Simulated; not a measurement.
# Ba on the Li site in LiF: how the atoms around it move

Ba on the Li site in LiF, a crystal with space group Fm3̄m: charge state −1, in a supercell of 54 atoms. The atoms were relaxed with PBEsol.

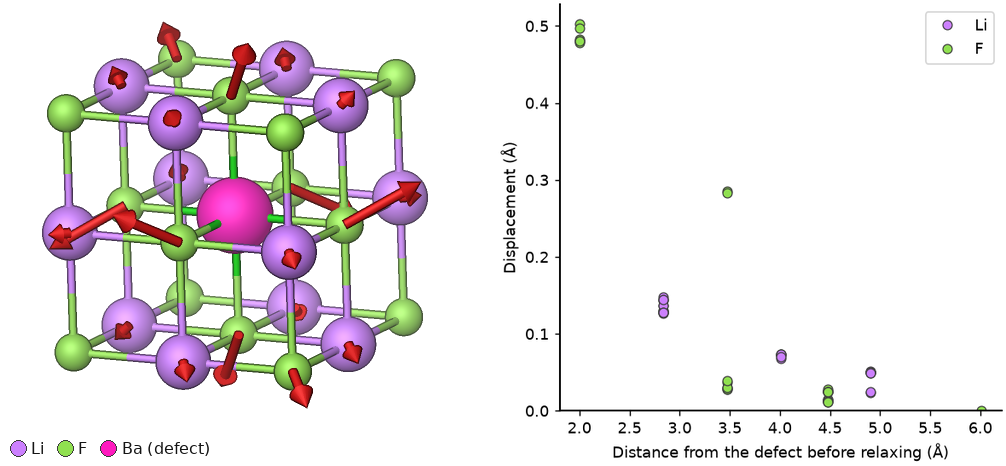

Left: the surroundings of the defect before relaxing, with arrows 3 times as long as the displacements. Right: how far each other atom moves.

The nearest neighbours of the Ba atom are six F. Their distance from it grows from 2.00 to 2.39 Å on average. The largest displacement of another atom is 0.50 Å; beyond 4.2 Å, half the shortest distance between a defect and its periodic image, no atom moves by more than 0.06 Å.

Run time: 50 s on 4 threads of Arm Neoverse V1, shared host (relaxation of atoms, PBEsol, BaLi26F27, 54 atoms, charge -1, k-mesh 1×1×1, cutoff 420 eV).
